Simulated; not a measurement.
# How the magnetic order of MnTlF₃ melts

MnTlF₃, monoclinic, space group Cm (No. 8); a = 5.991 Å, b = 5.990 Å, c = 4.234 Å and β = 90.0°. Classical Heisenberg spins (768 of them), simulated by Monte Carlo with exchange couplings computed with LDA with a Hubbard term (U − J = 4.0 eV on Mn, a chosen value on which the result depends).

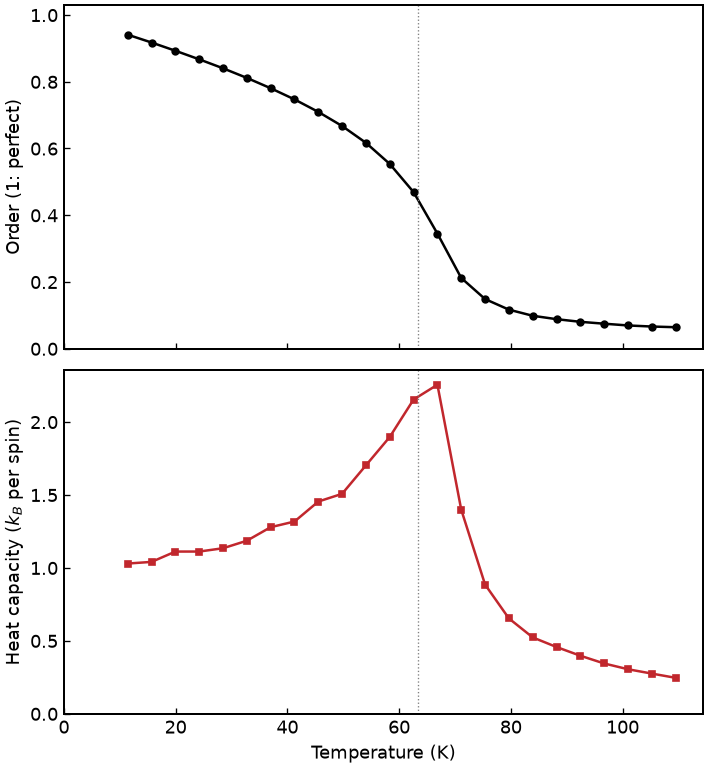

The heat capacity peaks near 63 K, where the antiferromagnetic order breaks down; the grid of temperatures makes this uncertain by some 4 K. Mean-field theory with the same couplings puts the transition at 94 K, about 50 % higher, because it leaves out the fluctuations of neighbouring spins. Couplings and temperature belong to the order that was computed; the real material may order differently. Above the peak a little order remains because the simulated piece of crystal is finite, and the scatter of the points is statistical. Towards low temperature the heat capacity tends to one k_B per spin, not to zero: the spins are classical vectors.

The structure is taken as given: this run doesn't tell whether it is the form that the compound takes at room conditions.

Cost of the run (SCF, exchange couplings and bands, from a saved state, LDA+U, spin-polarised, MnTlF3, 10 atoms, k-mesh 3×6×6, cutoff 420 eV): 14 min of wall time on 4 threads of Arm Neoverse V2, shared host. The earlier runs whose files it reads are not counted.
